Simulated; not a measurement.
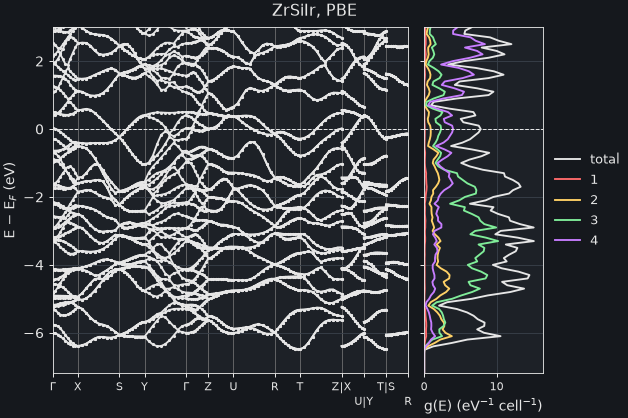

Band structure and density of states. Energies are counted from the Fermi level. The partial curves are projected on Löwdin-orthogonalised atomic shells.

Structure: ZrSiIr, space group Pnma (No. 62), 12 atoms in the cell; a = 6.58 Å, b = 3.98 Å, c = 7.44 Å, α = 90.00°, β = 90.00°, γ = 90.00°.

Computed with an electronic-structure code: DFT PBE, scalar-relativistic, plane waves, PAW, no spin polarisation, 6×10×6 k mesh, 420 eV cutoff, Gaussian smearing of 0.1 eV.

> The numbered curves are projections. Which is which? The candidates: Ir 5d, Si 3p, Si 3s, Zr 4d.

1 is Si 3s; 2 is Si 3p; 3 is Ir 5d; 4 is Zr 4d.

> Does this material conduct, going by its bands?

A metal: 4 bands cross the Fermi level along this path.

Spin-orbit coupling is left out, which matters for Ir.

The PBE single point behind this (12 atoms in its input) took 5.7 min of wall time on one thread of Intel Xeon at 2.7 GHz, with a peak memory of 2.1 GiB. The host was shared, so the time is rough. The program was a development build.
